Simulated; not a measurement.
# Field-gradient calculation, with input and output: ZrW₁₁S₂₄ (part 1 of 3)

System: ZrW₁₁S₂₄ (defect cell, 36 atoms in the cell).
Method: DFT, PBE, plane waves, PAW, no spin polarisation.

The structure derives from an entry of the Crystallography Open Database. Figures and captions count atoms from 1; the log counts them from 0 in places.

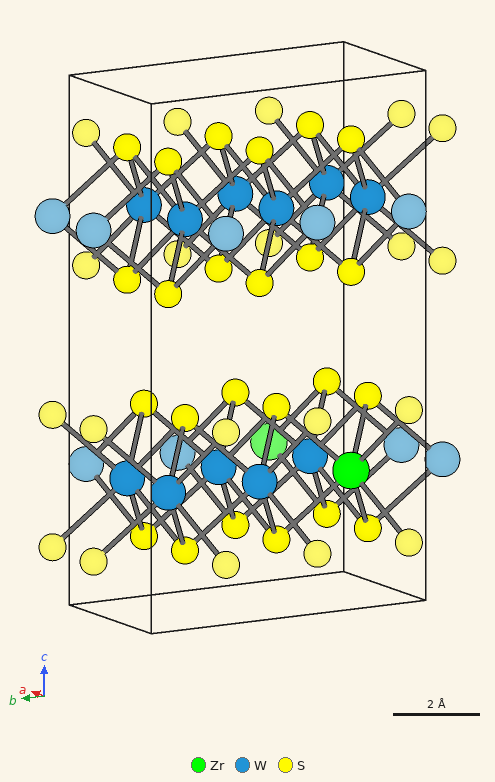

The structure (ball-and-stick view of the cell of the calculation, seen at an oblique angle; neighbours outside the cell are drawn fainter). Near neighbours in the crystal (not all of them lie inside the picture): Zr has 6 S at 2.41 Å; W has 6 S at 2.41 Å; S has 3 W at 2.41 Å; S has 2 W at 2.41 Å and 1 Zr at 2.41 Å.

Key numbers:

- outcome: converged
- electrons treated: 310
- free energy: −140095.8150 eV
- Fermi energy: 10.757 eV
- pressure: 4.75 GPa
- field gradient V_zz (10²¹ V/m²): Zr −7.68, W −15.94, W −15.90, W −14.13, W −15.36, W −16.02, W −17.54, W −17.52 (the first 8 of 36 sites)
- largest force (length of the vector): 1.526 eV/Å
- hardware: 4 threads of Intel Xeon (Sapphire Rapids), 64 GiB of memory available, shared host
- wall time: 84 s (CPU time 5.2 min)
- peak memory: 3.1 GiB

Settings chosen away from the usual ones: crystal.symmetry = {"detect": false}. The program warns: the field gradients leave out spin–orbit coupling. Spin–orbit coupling is left out, which matters for W.

Input file:
```yaml
crystal:
  lattice:
    - [6.36, 0.0, 0.0]
    - [-4.77, 8.261882352, 0.0]
    - [0.0, 0.0, 12.5]
  atoms:
    - { symbol: Zr, position: [0.1666666666, 0.2222222222, 0.25] }
    - { symbol: W, position: [0.1666666666, 0.5555555556, 0.25] }
    - { symbol: W, position: [0.1666666666, 0.8888888889, 0.25] }
    - { symbol: W, position: [0.6666666666, 0.2222222222, 0.25] }
    - { symbol: W, position: [0.6666666666, 0.5555555556, 0.25] }
    - { symbol: W, position: [0.6666666666, 0.8888888889, 0.25] }
    - { symbol: W, position: [0.3333333334, 0.1111111111, 0.75] }
    - { symbol: W, position: [0.3333333334, 0.4444444444, 0.75] }
    - { symbol: W, position: [0.3333333334, 0.7777777778, 0.75] }
    - { symbol: W, position: [0.8333333334, 0.1111111111, 0.75] }
    - { symbol: W, position: [0.8333333334, 0.4444444444, 0.75] }
    - { symbol: W, position: [0.8333333334, 0.7777777778, 0.75] }
    - { symbol: S, position: [0.1666666666, 0.2222222222, 0.625] }
    - { symbol: S, position: [0.1666666666, 0.5555555556, 0.625] }
    - { symbol: S, position: [0.1666666666, 0.8888888889, 0.625] }
    - { symbol: S, position: [0.6666666666, 0.2222222222, 0.625] }
    - { symbol: S, position: [0.6666666666, 0.5555555556, 0.625] }
    - { symbol: S, position: [0.6666666666, 0.8888888889, 0.625] }
    - { symbol: S, position: [0.3333333334, 0.1111111111, 0.125] }
    - { symbol: S, position: [0.3333333334, 0.4444444444, 0.125] }
    - { symbol: S, position: [0.3333333334, 0.7777777778, 0.125] }
    - { symbol: S, position: [0.8333333334, 0.1111111111, 0.125] }
    - { symbol: S, position: [0.8333333334, 0.4444444444, 0.125] }
    - { symbol: S, position: [0.8333333334, 0.7777777778, 0.125] }
    - { symbol: S, position: [0.1666666666, 0.2222222222, 0.875] }
    - { symbol: S, position: [0.1666666666, 0.5555555556, 0.875] }
    - { symbol: S, position: [0.1666666666, 0.8888888889, 0.875] }
    - { symbol: S, position: [0.6666666666, 0.2222222222, 0.875] }
    - { symbol: S, position: [0.6666666666, 0.5555555556, 0.875] }
    - { symbol: S, position: [0.6666666666, 0.8888888889, 0.875] }
    - { symbol: S, position: [0.3333333334, 0.1111111111, 0.375] }
    - { symbol: S, position: [0.3333333334, 0.4444444444, 0.375] }
    - { symbol: S, position: [0.3333333334, 0.7777777778, 0.375] }
    - { symbol: S, position: [0.8333333334, 0.1111111111, 0.375] }
    - { symbol: S, position: [0.8333333334, 0.4444444444, 0.375] }
    - { symbol: S, position: [0.8333333334, 0.7777777778, 0.375] }
  symmetry: { detect: false }
kpoints:
  mp_grid: { grid: [4, 3, 2] }
scf:
  occupations: { method: fermi_dirac, width: 0.01 }
hamiltonian:
  xc: pbe
  pseudopotentials: { kind: paw }
output:
  forces: true
  stress: true
  populations: true
  efg:
    quadrupole_moments_barn: { Zr: -0.176, S: -0.0694 }
    contact_densities: true
  write_density: true
  write_potential: true
  elf: true
  volumetric_format: npy
```

Launch command:
```bash
dft run input.yaml --threads 4 --pin off --max-ram 8192MiB --backend cpu --events-out ev --progress --plain --runs-dir out
```

Log:
```
Zr, W: output.efg is read without spin–orbit coupling, which moves field gradients at and beside such atoms by some per cent and up to a factor of two; PAW files take it under magnetization.noncollinear and magnetization.spin_orbit
Engine: dft, x86_64-unknown-linux-gnu
Pseudopotentials: kind: paw
Pseudopotential: Zr, paw, valence charge 12, recommended cutoff 420 eV (normal), Zr.paw
Pseudopotential: W, paw, valence charge 14, recommended cutoff 420 eV (normal), W.paw
Pseudopotential: S, paw, valence charge 6, recommended cutoff 420 eV (normal), S.paw
Functional definition: PBE
  parameter kappa = 0.804
  parameter beta = 0.06672455060314922
  exchange = pbe_x(kappa = kappa, mu = beta*pi^2/3)
  correlation = pbe_c(beta = beta)
Crystal: 36 atoms, lattice volume = 656.820 Å³
Basis set: ecut = 420 eV, 12797 PW (Γ), exchange–correlation on 90×128×180 points (8 copies of the dense FFT grid, shifted against one another)
Bands: 191, of which v1, the nominal top of the filled ones, is band 155 counted from 1 (154 counted from 0)
Symmetry: 1 space group operations
k-points: 14 of 24 (time reversal used)
Non-local potential: Zr, projectors of the file, l = 0: 3, l = 1: 2, l = 2: 2, l = 3: 2
Non-local potential: W, projectors of the file, l = 0: 3, l = 1: 2, l = 2: 2, l = 3: 1
Non-local potential: S, projectors of the file, l = 0: 2, l = 1: 2, l = 2: 2
PAW form: soft (Blöchl's): semilocal exchange-correlation on the pseudo side does not see the compensation charge
PAW one-centre angular grid: Zr, 590 points (default); XC on 64 Gauss nodes
PAW one-centre angular grid: W, 590 points (default); XC on 64 Gauss nodes
PAW one-centre angular grid: S, 110 points (default); XC on 64 Gauss nodes
Initial density: superposition of atomic densities (neutral atoms: chi_scale 0, normalization atom), corrected by the library's trained network
Initial wavefunctions: pseudopotential atomic-orbital guess
Functional: x = pbe(κ = 0.804, μ = 0.2195149727645171), c = pbe(β = 0.06672455060314922)
SCF iter   1: F=—  HF=-140095.786517 eV  |F-HF|=—  |Δ(HF+E_count)|=         —  Δρ=5.52e-3  dr2=1.70e-1  ethr=1.77e-3  ⟨swp⟩=6.0  Hψ=10853  notcnv=0  defer=48
preconditioner: auto → LDOS  [metal: Δε(μ)=0.010 eV  Ē_g=8.321 eV  σ=0.010 eV  W_gap=0.24  n_scr=158 (ndim 8)  ℏωp=21.2 eV  f_vac=0.022  D(μ)=4.87/eV (n_scr^D=18)  β→1.0]
SCF iter   2: F=—  HF=-140095.870675 eV  |F-HF|=—  |Δ(HF+E_count)|=   8.42e-2  Δρ=4.01e-3  dr2=3.31e-1  ethr=5.48e-5  ⟨swp⟩=3.0  Hψ=5337  notcnv=0  defer=405
SCF iter   3: F=—  HF=-140095.874392 eV  |F-HF|=—  |Δ(HF+E_count)|=   3.72e-3  Δρ=4.00e-3  dr2=4.29e-1  ethr=5.48e-5  ⟨swp⟩=4.6  Hψ=5493  notcnv=0  defer=405
SCF iter   4: F=—  HF=-140095.834663 eV  |F-HF|=—  |Δ(HF+E_count)|=   3.97e-2  Δρ=2.30e-3  dr2=1.34e-1  ethr=5.48e-5  ⟨swp⟩=2.3  Hψ=3209  notcnv=0  defer=405
SCF iter   5: F=—  HF=-140095.816071 eV  |F-HF|=—  |Δ(HF+E_count)|=   1.86e-2  Δρ=4.93e-4  dr2=6.16e-3  ethr=4.31e-5  ⟨swp⟩=2.4  Hψ=3526  notcnv=0  defer=406
SCF iter   6: F=—  HF=-140095.815233 eV  |F-HF|=—  |Δ(HF+E_count)|=   8.38e-4  Δρ=1.25e-4  dr2=3.39e-4  ethr=1.99e-6  ⟨swp⟩=2.1  Hψ=3510  notcnv=0  defer=414
SCF iter   7: F=—  HF=-140095.815203 eV  |F-HF|=—  |Δ(HF+E_count)|=   2.99e-5  Δρ=6.03e-5  dr2=4.80e-5  ethr=1.09e-7  ⟨swp⟩=2.0  Hψ=3468  notcnv=0  defer=414
SCF iter   8: F=—  HF=-140095.814979 eV  |F-HF|=—  |Δ(HF+E_count)|=   2.25e-4  Δρ=3.88e-5  dr2=3.17e-5  ethr=1.55e-8  ⟨swp⟩=2.0  Hψ=3797  notcnv=0  defer=415
SCF iter   9: F=—  HF=-140095.814976 eV  |F-HF|=—  |Δ(HF+E_count)|=   2.13e-6  Δρ=2.53e-5  dr2=1.29e-5  ethr=1.02e-8  ⟨swp⟩=2.0  Hψ=3406  notcnv=0  defer=415
SCF iter  10: F=—  HF=-140095.814975 eV  |F-HF|=—  |Δ(HF+E_count)|=   1.17e-6  Δρ=1.33e-5  dr2=1.86e-6  ethr=4.15e-9  ⟨swp⟩=2.0  Hψ=3311  notcnv=0  defer=415
SCF iter  11: F=—  HF=-140095.814975 eV  |F-HF|=—  |Δ(HF+E_count)|=   8.69e-8  Δρ=7.31e-6  dr2=7.05e-7  ethr=6.02e-10  ⟨swp⟩=2.0  Hψ=3386  notcnv=0  defer=415
SCF iter  12: F=—  HF=-140095.814975 eV  |F-HF|=—  |Δ(HF+E_count)|=   4.66e-8  Δρ=3.93e-6  dr2=3.06e-7  ethr=2.28e-10  ⟨swp⟩=2.0  Hψ=3420  notcnv=0  defer=415
SCF iter  13: F=-140095.814975 eV  HF=-140095.814975 eV  |F-HF|=1.56e-8  |Δ(HF+E_count)|=   3.49e-8  Δρ=1.65e-6  dr2=2.42e-8  ethr=3.23e-11  ⟨swp⟩=13.6  Hψ=21836  notcnv=0
SCF 1 converged in 13 iterations: F = -140095.814975 eV  dr2 = 2.42e-8
  greatest PAW one-centre occupation: 1.000 electrons in one spin orbital (limit 2), on the W atom at site 5 (counted from 0), in its partial waves of l = 0
```

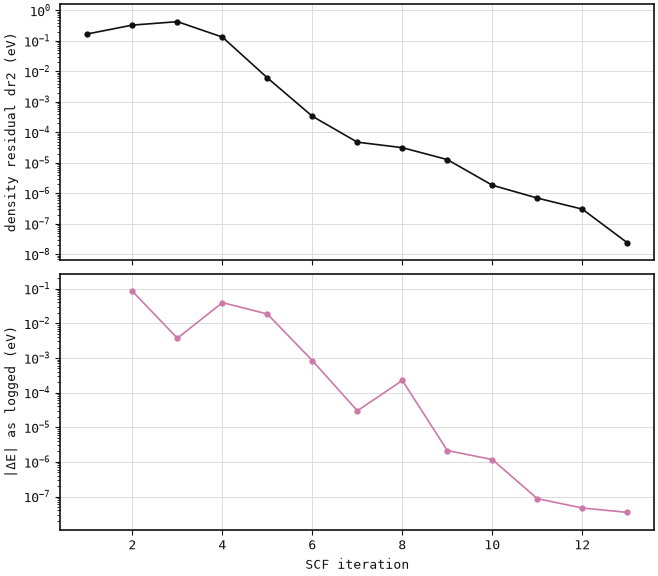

Convergence of the self-consistent field: density residual dr2 and size of the energy change against the SCF iteration. The residual falls almost steadily, with no more than small rises.

```
SCF converged after 13 iterations
Free energy (F): -140095.814975 eV
Harris-Foulkes:  -140095.814975 eV  (|F-HF|=1.56e-8)
Internal energy: -140095.812774 eV  (E = F + TS)
E sigma→0 (E₀):  -140095.813875 eV
Entropy (-TS):   -0.002201 eV (-0.061 meV/atom)
Fermi energy:    10.756559 eV
--- Per-component energies (eV) ---
  E_band       = -2274.484048
  E_kinetic    = 7894.085067
  E_local      = -21381.228625  (includes V_loc(G=0)·N_el)
  E_nonlocal   = 766.790877
  E_hartree    = 8481.290104
  E_xc         = -5446.491122
  E_vxc        = -4940.431440  (∫ρ·V_xc dr)
  E_paw        = -111549.282329  (= ΣΔE_a)
  E_vpaw       = -1576.280877  (= ΣTr[D̂ρ^β])
  E_aug_tail   = -0.000632  (compensation charges beyond the density's cutoff)
  E_ewald      = -18860.976113
  E_smearing   = -0.002201  (= −TS)
  E_closure    = -0.000000  (closes the sum)
  Σ components = -140095.814975   (vs F -140095.814975, Δ=0.00e0)
--- Forces (eV/Å), atoms counted from 1 ---
  atom   1  Zr     0.21524222    -0.07521791    -0.00000244
  atom   2  W     -0.17187566     0.37657345     0.00000004
  atom   3  W      0.33235319    -0.09119371     0.00000014
  atom   4  W     -0.23825621    -0.44562159    -0.00000001
  atom   5  W      0.22537223     0.36891810     0.00000004
  atom   6  W     -0.30746646    -0.28716445     0.00000015
  atom   7  W     -0.00254808    -0.00238153     0.00000035
  atom   8  W     -0.00168115    -0.00798562     0.00000047
  atom   9  W     -0.00035745     0.00002343     0.00000054
  atom  10  W      0.00005275     0.00094094     0.00000030
  atom  11  W     -0.00182967    -0.00424075     0.00000055
  atom  12  W     -0.00196004    -0.00267561     0.00000051
  atom  13  S     -0.00063753     0.00169827    -0.11269359
  atom  14  S      0.00793563    -0.00063547    -0.11883926
  atom  15  S      0.00628662     0.01117245    -0.12061785
  atom  16  S      0.00162270    -0.01255855    -0.12899778
  atom  17  S     -0.00642015    -0.00119488    -0.11798900
  atom  18  S     -0.00493311     0.00897744    -0.12065637
  atom  19  S      1.04341384    -0.63969433    -0.74661492
  atom  20  S     -0.04094838     1.27793279    -0.83289063
  atom  21  S     -0.01576613    -0.02018621     0.06747952
  atom  22  S     -1.07176340    -0.63446557    -0.76575419
  atom  23  S      0.04270020     0.03549310     0.01949996
  atom  24  S      0.01497490     0.05849586     0.01120827
  atom  25  S     -0.00063753     0.00169833     0.11269350
  atom  26  S      0.00793558    -0.00063542     0.11883913
  atom  27  S      0.00628659     0.01117231     0.12061776
  atom  28  S      0.00162267    -0.01255841     0.12899763
  atom  29  S     -0.00642014    -0.00119483     0.11798884
  atom  30  S     -0.00493316     0.00897728     0.12065630
  atom  31  S      1.04341390    -0.63969428     0.74661486
  atom  32  S     -0.04094847     1.27793303     0.83289048
  atom  33  S     -0.01576612    -0.02018616    -0.06747949
  atom  34  S     -1.07176351    -0.63446570     0.76575417
  atom  35  S      0.04270028     0.03549332    -0.01950002
  atom  36  S      0.01497491     0.05849585    -0.01120825
  max |Σ_I F_I| component: 4.50e-5 eV/Å
--- Stress (GPa, compression-positive) ---
        5.119851       0.039733      -0.000000
        0.039733       5.092495      -0.000000
       -0.000000      -0.000000       4.041740
  P = ⅓ Tr σ = 4.7514 GPa (47.514 kbar)
--- PAW observables at the nuclei: V_zz in 10²¹ V/m², potentials from the cell's mean, atoms counted from 1 ---
  atom   1  Zr V_zz =    -7.675696   η = 0.0671   by run symmetry: not_imposed   C_q = +32.6652 MHz
            electrostatic potential = -5927.607053 V   contact ρ = 490518.998667 e/Å³
  atom   2  W  V_zz =   -15.942615   η = 0.4725   by run symmetry: not_imposed
            electrostatic potential = -14805.395638 V   contact ρ = 8821991.941575 e/Å³
  atom   3  W  V_zz =   -15.895051   η = 0.4162   by run symmetry: not_imposed
            electrostatic potential = -14805.426660 V   contact ρ = 8821990.747719 e/Å³
  atom   4  W  V_zz =   -14.127146   η = 0.9261   by run symmetry: not_imposed
            electrostatic potential = -14805.452664 V   contact ρ = 8821992.182128 e/Å³
  atom   5  W  V_zz =   -15.356136   η = 0.5292   by run symmetry: not_imposed
            electrostatic potential = -14805.416088 V   contact ρ = 8821988.885093 e/Å³
  atom   6  W  V_zz =   -16.023108   η = 0.4285   by run symmetry: not_imposed
            electrostatic potential = -14805.413512 V   contact ρ = 8821989.584368 e/Å³
  atom   7  W  V_zz =   -17.539952   η = 0.0036   by run symmetry: not_imposed
            electrostatic potential = -14805.135473 V   contact ρ = 8821986.831271 e/Å³
  atom   8  W  V_zz =   -17.515504   η = 0.0004   by run symmetry: not_imposed
            electrostatic potential = -14805.132046 V   contact ρ = 8821986.831759 e/Å³
  atom   9  W  V_zz =   -17.341479   η = 0.0064   by run symmetry: not_imposed
            electrostatic potential = -14805.131857 V   contact ρ = 8821986.668157 e/Å³
  atom  10  W  V_zz =   -17.552395   η = 0.0013   by run symmetry: not_imposed
            electrostatic potential = -14805.135572 V   contact ρ = 8821986.832807 e/Å³
  atom  11  W  V_zz =   -17.258640   η = 0.0054   by run symmetry: not_imposed
            electrostatic potential = -14805.131428 V   contact ρ = 8821986.828534 e/Å³
  atom  12  W  V_zz =   -17.287222   η = 0.0035   by run symmetry: not_imposed
            electrostatic potential = -14805.130682 V   contact ρ = 8821986.783658 e/Å³
  atom  13  S  V_zz =    -4.678221   η = 0.0021   by run symmetry: not_imposed   C_q = +7.8504 MHz
            electrostatic potential = -1637.814887 V   contact ρ = 19770.760412 e/Å³
  atom  14  S  V_zz =    -4.497541   η = 0.0027   by run symmetry: not_imposed   C_q = +7.5473 MHz
            electrostatic potential = -1637.796094 V   contact ρ = 19770.709342 e/Å³
  atom  15  S  V_zz =    -4.489545   η = 0.0056   by run symmetry: not_imposed   C_q = +7.5338 MHz
            electrostatic potential = -1637.796637 V   contact ρ = 19770.719108 e/Å³
  atom  16  S  V_zz =    -4.493851   η = 0.0061   by run symmetry: not_imposed   C_q = +7.5411 MHz
            electrostatic potential = -1637.799661 V   contact ρ = 19770.754073 e/Å³
  atom  17  S  V_zz =    -4.488757   η = 0.0013   by run symmetry: not_imposed   C_q = +7.5325 MHz
            electrostatic potential = -1637.795567 V   contact ρ = 19770.701111 e/Å³
  atom  18  S  V_zz =    -4.476538   η = 0.0076   by run symmetry: not_imposed   C_q = +7.5120 MHz
            electrostatic potential = -1637.796825 V   contact ρ = 19770.725304 e/Å³
  atom  19  S  V_zz =    -7.224921   η = 0.5020   by run symmetry: not_imposed   C_q = +12.1240 MHz
            electrostatic potential = -1638.595846 V   contact ρ = 19769.487759 e/Å³
  atom  20  S  V_zz =    -7.626058   η = 0.4897   by run symmetry: not_imposed   C_q = +12.7972 MHz
            electrostatic potential = -1638.574598 V   contact ρ = 19769.446286 e/Å³
  atom  21  S  V_zz =    -4.150724   η = 0.0714   by run symmetry: not_imposed   C_q = +6.9653 MHz
            electrostatic potential = -1638.082695 V   contact ρ = 19770.536448 e/Å³
  atom  22  S  V_zz =    -7.345878   η = 0.5212   by run symmetry: not_imposed   C_q = +12.3270 MHz
            electrostatic potential = -1638.605950 V   contact ρ = 19769.472974 e/Å³
  atom  23  S  V_zz =    -4.397984   η = 0.1427   by run symmetry: not_imposed   C_q = +7.3802 MHz
            electrostatic potential = -1637.985391 V   contact ρ = 19770.443068 e/Å³
  atom  24  S  V_zz =    -4.363848   η = 0.0880   by run symmetry: not_imposed   C_q = +7.3229 MHz
            electrostatic potential = -1638.035369 V   contact ρ = 19770.472513 e/Å³
  atom  25  S  V_zz =    -4.678219   η = 0.0021   by run symmetry: not_imposed   C_q = +7.8504 MHz
            electrostatic potential = -1637.814895 V   contact ρ = 19770.760411 e/Å³
```
